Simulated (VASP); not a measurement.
# Electron bands of ZnS, by element

Wurtzite (ZnS) (space group P6₃mc, No. 186); a = 3.742 Å and c = 6.145 Å. Calculated in VASP with the LDA functional (a plane-wave cutoff of 350 eV and 6 × 6 × 4 k-points). The size of the dots shows how much of each state lies on each element, as shares of the weight projected on atoms.

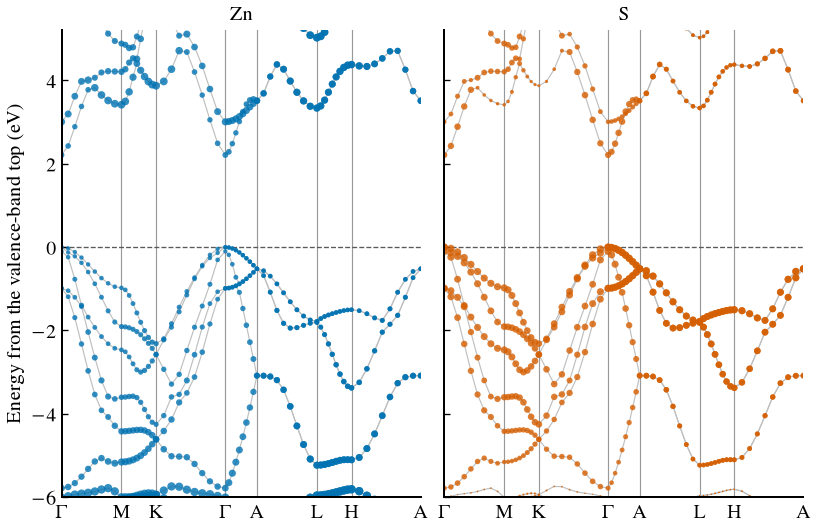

At the valence-band top, at Γ, 74 % of the weight lies on S and 26 % on Zn. At the conduction-band bottom, at Γ, 53 % of the weight lies on S and 47 % on Zn. Both band edges lie at Γ on this path. The smallest gap on the path, 2.21 eV, is a vertical one to within 0.01 eV. Gaps from LDA tend to fall short of measured ones, often by a third or more.

Cost of the run (VASP, SCF and bands, LDA, ZnS, 4 atoms, k-mesh 6×6×4, cutoff 350 eV): 13 s of wall time on 8 MPI ranks of Intel Xeon Platinum 8259CL at 2.50GHz (Skylake/Cascade Lake), shared host.
